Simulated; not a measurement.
# C9H16FN2Sc: one molecule under many settings

Aim: run C9H16FN2Sc under a spread of inputs, and see what each costs and gives.

Program: an electronic-structure code, Gaussian basis. Level of theory: the settings change from run to run. These are calculated values, not measurements.

### Step 1. The molecule

The geometry comes from an earlier relaxation with PBE0-D4 in a triple-zeta def2 set; it is a stationary point, not always the lowest conformer.

SMILES `C[N](C)[Sc]1234([N](C)C)[C@@H]5[C@H]1[C@H]2[C@@]3(F)[C@@H]54`, 29 atoms, charge 0, spin multiplicity 1.

Atoms are counted from 1 here; the program's logs count them from 0.

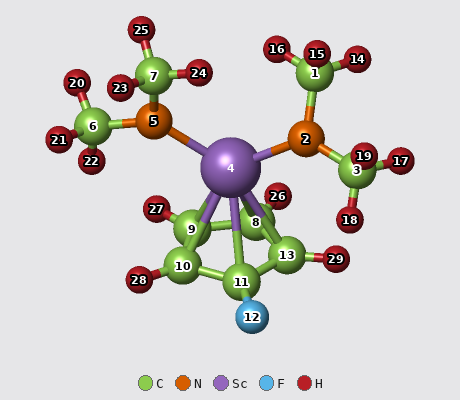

The structure; carbon green, nitrogen orange, scandium purple, fluorine blue, hydrogen red; atoms are numbered from 1 in the order of the file.

### Step 2. wPBEh/x2c-TZVPPall

Set apart from the defaults: coordinates scaled by 1.05, density fitting with def2-universal-jkfit, a grid of angular degree 11.

in.yaml

```yaml
crystal:
  periodic: [false, false, false]
  atoms:
    - {symbol: C, position_ang: [-2.594681, -0.129216, 1.257546]}
    - {symbol: N, position_ang: [-1.720659, -0.892616, 0.287120]}
    - {symbol: C, position_ang: [-2.414694, -2.123741, -0.238181]}
    - {symbol: Sc, position_ang: [0.219353, -0.135005, 0.057871]}
    - {symbol: N, position_ang: [0.327401, 1.953560, -0.194776]}
    - {symbol: C, position_ang: [1.542587, 2.848868, -0.284378]}
    - {symbol: C, position_ang: [-0.934578, 2.773861, -0.383013]}
    - {symbol: C, position_ang: [1.991800, -1.719534, 1.096680]}
    - {symbol: C, position_ang: [2.740007, -0.656480, 0.392462]}
    - {symbol: C, position_ang: [2.487657, -0.791725, -1.065243]}
    - {symbol: C, position_ang: [1.614125, -1.971490, -1.223095]}
    - {symbol: F, position_ang: [1.142839, -2.456001, -2.454677]}
    - {symbol: C, position_ang: [1.285684, -2.550539, 0.085679]}
    - {symbol: H, position_ang: [-2.928820, -0.785102, 2.150345]}
    - {symbol: H, position_ang: [-3.556434, 0.284373, 0.763208]}
    - {symbol: H, position_ang: [-2.037010, 0.778795, 1.701115]}
    - {symbol: H, position_ang: [-2.698817, -2.861391, 0.608004]}
    - {symbol: H, position_ang: [-1.745556, -2.687015, -0.981379]}
    - {symbol: H, position_ang: [-3.395678, -1.861789, -0.792854]}
    - {symbol: H, position_ang: [1.541090, 3.662587, 0.538559]}
    - {symbol: H, position_ang: [1.591440, 3.405541, -1.297737]}
    - {symbol: H, position_ang: [2.512900, 2.248591, -0.172639]}
    - {symbol: H, position_ang: [-0.926155, 3.338234, -1.392648]}
    - {symbol: H, position_ang: [-1.871231, 2.110084, -0.375995]}
    - {symbol: H, position_ang: [-1.063497, 3.573405, 0.444006]}
    - {symbol: H, position_ang: [1.976963, -1.896194, 2.217819]}
    - {symbol: H, position_ang: [3.390489, 0.134699, 0.879569]}
    - {symbol: H, position_ang: [2.904925, -0.148961, -1.900362]}
    - {symbol: H, position_ang: [0.618547, -3.445790, 0.276984]}
basis:
  gaussian: {orbitals: x2c-TZVPPall, fitting: {mean_field: def2-universal-jkfit}, final_grid: {core_spheres: 5, valence_spheres: 4, degree: 11}}
hamiltonian: {xc: {name: wPBEh}}
output: {forces: true}
```

Command:

```bash
> dft run in.yaml --threads 11 --pin off --events-out ev --progress --plain --max-ram 174080MiB --backend cuda --devices 0, --max-vram 75GiB
```

The log of the run:

```text
Functional definition: wPBEh
  name "wPBEh"
  cite "Heyd, Scuseria & Ernzerhof, J. Chem. Phys. 118, 8207 (2003) doi:10.1063/1.1564060"
  cite "Krukau, Vydrov, Izmaylov & Scuseria, J. Chem. Phys. 125, 224106 (2006) doi:10.1063/1.2404663"
  cite "Heyd & Scuseria, J. Chem. Phys. 120, 7274 (2004) doi:10.1063/1.1668634"
  cite "Ernzerhof & Perdew, J. Chem. Phys. 109, 3313 (1998) doi:10.1063/1.476928"
  cite "Perdew, Burke & Ernzerhof, Phys. Rev. Lett. 77, 3865 (1996) doi:10.1103/PhysRevLett.77.3865"
  parent pbe
  parameter a = 0.25
  parameter omega = 0.11/bohr
  exchange = wpbe_x - a*pbe_x_sr(omega) + a*exact_x_sr(omega)
  correlation = pbe_c
1458 factors; integrals over basis functions are off by at most 1.7e0 eV
1458 factors; integrals over basis functions are off by at most 1.8e-7 eV
mean field evaluation 1: about -36052.7016 eV, gradient 1.1e2 eV
mean field evaluation 2: about -35823.3250 eV, gradient 3.7e2 eV
mean field evaluation 4: about -36076.5300 eV, gradient 4.2e1 eV
mean field evaluation 8: about -36080.6137 eV, gradient 3.5e-1 eV
mean field evaluation 16: about -36080.6456 eV, gradient 3.2e-2 eV
mean field -36080.64560620 eV, -1325.9392696877 hartree, gradient 2.3e-5 eV, S^2 0.000000; 0 other end points of the search recorded, 0 dependent functions left out
the calculation of the forces begins
reference -36080.64564903 eV, -1325.9392712618 hartree; 57, 57 occupied and 603, 603 virtual orbitals, 1458 factors
Total energy: -36080.64564903 eV, -1325.9392712618 hartree
Relativity: scalar
Atom 0 at    -2.594681    -0.129216     1.257546 Å, force    -0.063484    -0.092354    -0.106530 eV/Å
Atom 1 at    -1.720659    -0.892616     0.287120 Å, force    -0.650402     0.038215     0.395607 eV/Å
Atom 2 at    -2.414694    -2.123741    -0.238181 Å, force     0.036443     0.292879    -0.035896 eV/Å
Atom 3 at     0.219353    -0.135005     0.057871 Å, force    -0.256002     0.240562    -0.155405 eV/Å
Atom 4 at     0.327401     1.953560    -0.194776 Å, force    -0.209720     0.556954    -0.173114 eV/Å
Atom 5 at     1.542587     2.848868    -0.284378 Å, force    -0.230801     0.027266    -0.005956 eV/Å
Atom 6 at    -0.934578     2.773861    -0.383013 Å, force     0.168576     0.234385    -0.112533 eV/Å
Atom 7 at     1.991800    -1.719534     1.096680 Å, force    -0.144364     0.338779    -1.419568 eV/Å
Atom 8 at     2.740007    -0.656480     0.392462 Å, force    -1.138189    -0.951748    -0.456024 eV/Å
Atom 9 at     2.487657    -0.791725    -1.065243 Å, force    -0.807880    -0.813861     1.090957 eV/Å
Atom 10 at     1.614125    -1.971490    -1.223095 Å, force     0.098352     0.530992     0.907719 eV/Å
Atom 11 at     1.142839    -2.456001    -2.454677 Å, force     0.816200     0.864642     2.236660 eV/Å
Atom 12 at     1.285684    -2.550539     0.085679 Å, force     0.697375     1.278961    -0.687918 eV/Å
Atom 13 at    -2.928820    -0.785102     2.150345 Å, force     0.507532     0.838901    -1.352682 eV/Å
Atom 14 at    -3.556434     0.284373     0.763208 Å, force     1.369950    -0.654114     0.675808 eV/Å
Atom 15 at    -2.037010     0.778795     1.701115 Å, force    -0.721608    -1.327713    -0.633854 eV/Å
Atom 16 at    -2.698817    -2.861391     0.608004 Å, force     0.435041     0.988032    -1.117393 eV/Å
Atom 17 at    -1.745556    -2.687015    -0.981379 Å, force    -0.892463     0.883454     1.137051 eV/Å
Atom 18 at    -3.395678    -1.861789    -0.792854 Å, force     1.401449    -0.324277     0.889097 eV/Å
Atom 19 at     1.541090     3.662587     0.538559 Å, force    -0.063535    -1.185175    -1.086066 eV/Å
Atom 20 at     1.591440     3.405541    -1.297737 Å, force    -0.110717    -0.825603     1.410992 eV/Å
Atom 21 at     2.512900     2.248591    -0.172639 Å, force    -1.480622     0.776123    -0.218178 eV/Å
Atom 22 at    -0.926155     3.338234    -1.392648 Å, force     0.069896    -0.873573     1.453510 eV/Å
Atom 23 at    -1.871231     2.110084    -0.375995 Å, force     1.412276     0.840464     0.054351 eV/Å
Atom 24 at    -1.063497     3.573405     0.444006 Å, force     0.272850    -1.160092    -1.128732 eV/Å
Atom 25 at     1.976963    -1.896194     2.217819 Å, force     0.043870     0.321799    -1.761253 eV/Å
Atom 26 at     3.390489     0.134699     0.879569 Å, force    -1.039416    -1.183519    -0.850372 eV/Å
Atom 27 at     2.904925    -0.148961    -1.900362 Å, force    -0.538503    -1.076177     1.244467 eV/Å
Atom 28 at     0.618547    -3.445790     0.276984 Å, force     1.017897     1.415796    -0.194746 eV/Å
Dipole moment:     0.043954     0.137862     0.378532 e Å
```

Wall time 3.6 s (1 × H100 with 11 threads of AMD EPYC 7R13, shared host); peak host memory 1.3 GiB.

Largest force 2.533 eV/Å, dipole 1.95 D.

### Step 3. wPBEh/def2-mTZVP

This run has a grid of angular degree 47, the search for lower states set to light.

in.yaml

```yaml
crystal:
  periodic: [false, false, false]
  atoms:
    - {symbol: C, position_ang: [-2.471125, -0.123063, 1.197663]}
    - {symbol: N, position_ang: [-1.638723, -0.850111, 0.273448]}
    - {symbol: C, position_ang: [-2.299708, -2.022610, -0.226839]}
    - {symbol: Sc, position_ang: [0.208907, -0.128576, 0.055116]}
    - {symbol: N, position_ang: [0.311810, 1.860533, -0.185501]}
    - {symbol: C, position_ang: [1.469130, 2.713207, -0.270836]}
    - {symbol: C, position_ang: [-0.890074, 2.641773, -0.364774]}
    - {symbol: C, position_ang: [1.896953, -1.637651, 1.044457]}
    - {symbol: C, position_ang: [2.609531, -0.625219, 0.373773]}
    - {symbol: C, position_ang: [2.369198, -0.754024, -1.014517]}
    - {symbol: C, position_ang: [1.537262, -1.877609, -1.164853]}
    - {symbol: F, position_ang: [1.088418, -2.339048, -2.337788]}
    - {symbol: C, position_ang: [1.224461, -2.429085, 0.081599]}
    - {symbol: H, position_ang: [-2.789352, -0.747716, 2.047947]}
    - {symbol: H, position_ang: [-3.387080, 0.270832, 0.726865]}
    - {symbol: H, position_ang: [-1.940009, 0.741709, 1.620109]}
    - {symbol: H, position_ang: [-2.570302, -2.725135, 0.579051]}
    - {symbol: H, position_ang: [-1.662434, -2.559062, -0.934646]}
    - {symbol: H, position_ang: [-3.233979, -1.773132, -0.755099]}
    - {symbol: H, position_ang: [1.467705, 3.488178, 0.512913]}
    - {symbol: H, position_ang: [1.515658, 3.243372, -1.235940]}
    - {symbol: H, position_ang: [2.393238, 2.141516, -0.164418]}
    - {symbol: H, position_ang: [-0.882052, 3.179270, -1.326331]}
    - {symbol: H, position_ang: [-1.782125, 2.009604, -0.358090]}
    - {symbol: H, position_ang: [-1.012854, 3.403243, 0.422863]}
    - {symbol: H, position_ang: [1.882822, -1.805899, 2.112209]}
    - {symbol: H, position_ang: [3.229037, 0.128285, 0.837685]}
    - {symbol: H, position_ang: [2.766595, -0.141868, -1.809868]}
    - {symbol: H, position_ang: [0.589093, -3.281705, 0.263794]}
basis:
  gaussian: {orbitals: def2-mTZVP, final_grid: {core_spheres: 20, valence_spheres: 16, degree: 47}}
hamiltonian: {xc: {name: wPBEh}}
scf: {lower_state_search: light}
```

Same command.

The log of the run:

```text
Functional definition: wPBEh
  name "wPBEh"
  cite "Heyd, Scuseria & Ernzerhof, J. Chem. Phys. 118, 8207 (2003) doi:10.1063/1.1564060"
  cite "Krukau, Vydrov, Izmaylov & Scuseria, J. Chem. Phys. 125, 224106 (2006) doi:10.1063/1.2404663"
  cite "Heyd & Scuseria, J. Chem. Phys. 120, 7274 (2004) doi:10.1063/1.1668634"
  cite "Ernzerhof & Perdew, J. Chem. Phys. 109, 3313 (1998) doi:10.1063/1.476928"
  cite "Perdew, Burke & Ernzerhof, Phys. Rev. Lett. 77, 3865 (1996) doi:10.1103/PhysRevLett.77.3865"
  parent pbe
  parameter a = 0.25
  parameter omega = 0.11/bohr
  exchange = wpbe_x - a*pbe_x_sr(omega) + a*exact_x_sr(omega)
  correlation = pbe_c
3286 factors; their error is unknown
236 factors; integrals over basis functions are off by at most 2.0e-7 eV
mean field evaluation 1: about -35944.5814 eV, gradient 1.2e2 eV
mean field evaluation 2: about -35725.4959 eV, gradient 3.7e2 eV
mean field evaluation 4: about -35972.7871 eV, gradient 3.8e1 eV
mean field evaluation 8: about -35976.1232 eV, gradient 2.9e-1 eV
mean field evaluation 16: about -35976.1351 eV, gradient 2.4e-3 eV
mean field -35976.13508397 eV, -1322.0985788356 hartree, gradient 2.5e-5 eV, S^2 0.000000; 0 other end points of the search recorded, 0 dependent functions left out
reference -35976.13515012 eV, -1322.0985812668 hartree; 57, 57 occupied and 252, 252 virtual orbitals, 3286 factors
Total energy: -35976.13515012 eV, -1322.0985812668 hartree
```

It took 2.2 s on 1 × H100 with 11 threads of AMD EPYC 7R13, shared host; peak host memory 1 GiB.

### Step 4. wPBEh/def2-TZVP

Set apart from the defaults: atoms shaken by 0.15 Å.

in.yaml

```yaml
crystal:
  periodic: [false, false, false]
  atoms:
    - {symbol: C, position_ang: [-2.376120, -0.166730, 1.071739]}
    - {symbol: N, position_ang: [-1.768063, -0.697390, 0.248155]}
    - {symbol: C, position_ang: [-2.103296, -2.001110, -0.314653]}
    - {symbol: Sc, position_ang: [0.029069, -0.203981, 0.093173]}
    - {symbol: N, position_ang: [0.242896, 2.286187, -0.256866]}
    - {symbol: C, position_ang: [1.325897, 2.497066, -0.101128]}
    - {symbol: C, position_ang: [-1.094012, 2.612920, -0.108420]}
    - {symbol: C, position_ang: [1.883972, -2.002222, 0.907544]}
    - {symbol: C, position_ang: [2.461954, -0.735677, 0.495564]}
    - {symbol: C, position_ang: [2.312559, -0.751145, -1.288417]}
    - {symbol: C, position_ang: [1.586619, -1.926042, -0.791865]}
    - {symbol: F, position_ang: [1.206055, -2.599057, -2.244218]}
    - {symbol: C, position_ang: [1.340651, -2.716966, 0.178249]}
    - {symbol: H, position_ang: [-2.907915, -0.623926, 2.082818]}
    - {symbol: H, position_ang: [-3.083254, 0.261371, 0.447132]}
    - {symbol: H, position_ang: [-2.067955, 0.651595, 1.616392]}
    - {symbol: H, position_ang: [-2.749640, -2.773744, 0.702049]}
    - {symbol: H, position_ang: [-1.434007, -2.403926, -0.979822]}
    - {symbol: H, position_ang: [-3.156857, -1.781727, -0.955987]}
    - {symbol: H, position_ang: [1.455396, 3.504444, 0.678432]}
    - {symbol: H, position_ang: [1.517937, 3.170353, -1.335199]}
    - {symbol: H, position_ang: [2.235023, 2.223066, -0.016422]}
    - {symbol: H, position_ang: [-0.863346, 3.284620, -1.234877]}
    - {symbol: H, position_ang: [-1.672995, 1.928969, -0.275275]}
    - {symbol: H, position_ang: [-0.941558, 3.321062, 0.680022]}
    - {symbol: H, position_ang: [1.913361, -1.834340, 2.003028]}
    - {symbol: H, position_ang: [3.110341, -0.026964, 0.880479]}
    - {symbol: H, position_ang: [2.793487, -0.175043, -1.835843]}
    - {symbol: H, position_ang: [0.481746, -2.966418, 0.429875]}
basis:
  gaussian: {orbitals: def2-TZVP}
hamiltonian: {xc: {name: wPBEh}}
output: {forces: true}
```

Same command.

The log of the run:

```text
Functional definition: wPBEh
  name "wPBEh"
  cite "Heyd, Scuseria & Ernzerhof, J. Chem. Phys. 118, 8207 (2003) doi:10.1063/1.1564060"
  cite "Krukau, Vydrov, Izmaylov & Scuseria, J. Chem. Phys. 125, 224106 (2006) doi:10.1063/1.2404663"
  cite "Heyd & Scuseria, J. Chem. Phys. 120, 7274 (2004) doi:10.1063/1.1668634"
  cite "Ernzerhof & Perdew, J. Chem. Phys. 109, 3313 (1998) doi:10.1063/1.476928"
  cite "Perdew, Burke & Ernzerhof, Phys. Rev. Lett. 77, 3865 (1996) doi:10.1103/PhysRevLett.77.3865"
  parent pbe
  parameter a = 0.25
  parameter omega = 0.11/bohr
  exchange = wpbe_x - a*pbe_x_sr(omega) + a*exact_x_sr(omega)
  correlation = pbe_c
3343 factors; their error is unknown
211 factors; integrals over basis functions are off by at most 2.2e-7 eV
mean field evaluation 1: about -35907.5596 eV, gradient 1.4e2 eV
mean field evaluation 2: about -35465.4105 eV, gradient 4.9e2 eV
mean field evaluation 4: about -35821.0990 eV, gradient 2.4e2 eV
mean field evaluation 8: about -35951.5168 eV, gradient 8.9e-1 eV
mean field evaluation 16: about -35951.6161 eV, gradient 1.7e-5 eV
mean field -35951.61608571 eV, -1321.1975222691 hartree, gradient 1.7e-5 eV, S^2 0.000000; 1 other end points of the search recorded, 0 dependent functions left out
the calculation of the forces begins
reference -35951.61616278 eV, -1321.1975251016 hartree; 57, 57 occupied and 456, 456 virtual orbitals, 3343 factors
Total energy: -35951.61616278 eV, -1321.1975251016 hartree
Atom 0 at    -2.376120    -0.166730     1.071739 Å, force   -12.847946     6.776554    13.708543 eV/Å
Atom 1 at    -1.768063    -0.697390     0.248155 Å, force    12.568243   -13.498347   -12.384144 eV/Å
Atom 2 at    -2.103296    -2.001110    -0.314653 Å, force    -8.072700     1.685983     3.109344 eV/Å
Atom 3 at     0.029069    -0.203981     0.093173 Å, force     4.093184     2.585957    -1.088568 eV/Å
Atom 4 at     0.242896     2.286187    -0.256866 Å, force   -18.129854   -15.644489    -0.144672 eV/Å
Atom 5 at     1.325897     2.497066    -0.101128 Å, force    11.606377    13.861277     0.880883 eV/Å
Atom 6 at    -1.094012     2.612920    -0.108420 Å, force    10.624205    11.231786    -2.976512 eV/Å
Atom 7 at     1.883972    -2.002222     0.907544 Å, force    12.037822    16.175461    18.459101 eV/Å
Atom 8 at     2.461954    -0.735677     0.495564 Å, force    -0.897896    -0.569735    -4.551004 eV/Å
Atom 9 at     2.312559    -0.751145    -1.288417 Å, force    -6.897787    -9.442721    15.414155 eV/Å
Atom 10 at     1.586619    -1.926042    -0.791865 Å, force     1.554769     3.781619   -18.759693 eV/Å
Atom 11 at     1.206055    -2.599057    -2.244218 Å, force    -0.600991     0.208174     1.650584 eV/Å
Atom 12 at     1.340651    -2.716966     0.178249 Å, force    -3.406338    -9.458783    -9.172895 eV/Å
Atom 13 at    -2.907915    -0.623926     2.082818 Å, force     0.753209    -0.490758    -2.241429 eV/Å
Atom 14 at    -3.083254     0.261371     0.447132 Å, force    -4.219260     2.031090     0.204060 eV/Å
Atom 15 at    -2.067955     0.651595     1.616392 Å, force     2.269714     2.599879     0.976834 eV/Å
Atom 16 at    -2.749640    -2.773744     0.702049 Å, force     2.614297     1.904018    -2.979667 eV/Å
Atom 17 at    -1.434007    -2.403926    -0.979822 Å, force     1.891120    -1.336838    -1.216139 eV/Å
Atom 18 at    -3.156857    -1.781727    -0.955987 Å, force     2.482715    -0.817356     1.201111 eV/Å
Atom 19 at     1.455396     3.504444     0.678432 Å, force     0.252716    -0.775238    -0.676288 eV/Å
Atom 20 at     1.517937     3.170353    -1.335199 Å, force     1.118599     0.396901     0.766910 eV/Å
Atom 21 at     2.235023     2.223066    -0.016422 Å, force     5.950607    -4.153652     0.425350 eV/Å
Atom 22 at    -0.863346     3.284620    -1.234877 Å, force    -2.587044    -0.336219     2.051773 eV/Å
Atom 23 at    -1.672995     1.928969    -0.275275 Å, force    -6.928588    -7.026815    -1.179519 eV/Å
Atom 24 at    -0.941558     3.321062     0.680022 Å, force    -2.177660     0.821662     1.120633 eV/Å
Atom 25 at     1.913361    -1.834340     2.003028 Å, force    -0.583281    -1.516977     0.105126 eV/Å
Atom 26 at     3.110341    -0.026964     0.880479 Å, force     1.265037     0.778356     1.409362 eV/Å
Atom 27 at     2.793487    -0.175043    -1.835843 Å, force     3.905866     4.881758    -5.645002 eV/Å
Atom 28 at     0.481746    -2.966418     0.429875 Å, force    -7.639133    -4.652548     1.531764 eV/Å
Dipole moment:    -0.565381    -0.385079     1.025787 e Å
```

Run time: 3.8 s. Hardware: 1 × H100 with 11 threads of AMD EPYC 7R13, shared host; peak host memory 1.4 GiB.

Largest force 27.337 eV/Å, dipole 5.92 D.

### Step 5. BLYP/def2-TZVPP

Set apart from the defaults: D4 dispersion, relativity set to scalar, the search for lower states set to light.

in.yaml

```yaml
crystal:
  periodic: [false, false, false]
  atoms:
    - {symbol: C, position_ang: [-2.471125, -0.123063, 1.197663]}
    - {symbol: N, position_ang: [-1.638723, -0.850111, 0.273448]}
    - {symbol: C, position_ang: [-2.299708, -2.022610, -0.226839]}
    - {symbol: Sc, position_ang: [0.208907, -0.128576, 0.055116]}
    - {symbol: N, position_ang: [0.311810, 1.860533, -0.185501]}
    - {symbol: C, position_ang: [1.469130, 2.713207, -0.270836]}
    - {symbol: C, position_ang: [-0.890074, 2.641773, -0.364774]}
    - {symbol: C, position_ang: [1.896953, -1.637651, 1.044457]}
    - {symbol: C, position_ang: [2.609531, -0.625219, 0.373773]}
    - {symbol: C, position_ang: [2.369198, -0.754024, -1.014517]}
    - {symbol: C, position_ang: [1.537262, -1.877609, -1.164853]}
    - {symbol: F, position_ang: [1.088418, -2.339048, -2.337788]}
    - {symbol: C, position_ang: [1.224461, -2.429085, 0.081599]}
    - {symbol: H, position_ang: [-2.789352, -0.747716, 2.047947]}
    - {symbol: H, position_ang: [-3.387080, 0.270832, 0.726865]}
    - {symbol: H, position_ang: [-1.940009, 0.741709, 1.620109]}
    - {symbol: H, position_ang: [-2.570302, -2.725135, 0.579051]}
    - {symbol: H, position_ang: [-1.662434, -2.559062, -0.934646]}
    - {symbol: H, position_ang: [-3.233979, -1.773132, -0.755099]}
    - {symbol: H, position_ang: [1.467705, 3.488178, 0.512913]}
    - {symbol: H, position_ang: [1.515658, 3.243372, -1.235940]}
    - {symbol: H, position_ang: [2.393238, 2.141516, -0.164418]}
    - {symbol: H, position_ang: [-0.882052, 3.179270, -1.326331]}
    - {symbol: H, position_ang: [-1.782125, 2.009604, -0.358090]}
    - {symbol: H, position_ang: [-1.012854, 3.403243, 0.422863]}
    - {symbol: H, position_ang: [1.882822, -1.805899, 2.112209]}
    - {symbol: H, position_ang: [3.229037, 0.128285, 0.837685]}
    - {symbol: H, position_ang: [2.766595, -0.141868, -1.809868]}
    - {symbol: H, position_ang: [0.589093, -3.281705, 0.263794]}
basis:
  gaussian: {orbitals: def2-TZVPP}
hamiltonian: {xc: {name: BLYP}, dispersion: d4, pseudopotentials: {relativity: scalar}}
scf: {lower_state_search: light}
```

Same command.

The log of the run:

```text
Functional definition: BLYP
  name "BLYP"
  cite "Becke, Phys. Rev. A 38, 3098 (1988) doi:10.1103/PhysRevA.38.3098"
  cite "Lee, Yang & Parr, Phys. Rev. B 37, 785 (1988) doi:10.1103/PhysRevB.37.785"
  parameter beta = 0.0042
  parameter a = 0.04918
  parameter b = 0.132
  parameter c = 0.2533
  parameter d = 0.349
  exchange = b88_x(beta = beta)
  correlation = lyp_c(a = a, b = b, c = c, d = d)
3469 factors; their error is unknown
mean field evaluation 1: about -36032.6726 eV, gradient 1.5e2 eV
mean field evaluation 2: about -35602.9971 eV, gradient 4.8e2 eV
mean field evaluation 4: about -36024.9240 eV, gradient 1.8e2 eV
mean field evaluation 8: about -36082.7570 eV, gradient 2.9e0 eV
mean field evaluation 16: about -36082.6542 eV, gradient 3.7e-2 eV
mean field -36082.65422798 eV, -1326.0130851769 hartree, gradient 5.0e-5 eV, S^2 0.000000; 0 other end points of the search recorded, 0 dependent functions left out
reference -36082.65482247 eV, -1326.0131070240 hartree; 57, 57 occupied and 603, 603 virtual orbitals, 3469 factors
Total energy: -36084.49022097 eV, -1326.0805566746 hartree
Relativity: scalar
```

It took 3 s on 1 × H100 with 11 threads of AMD EPYC 7R13, shared host; peak host memory 1.2 GiB.

[end of part 1 of 2]
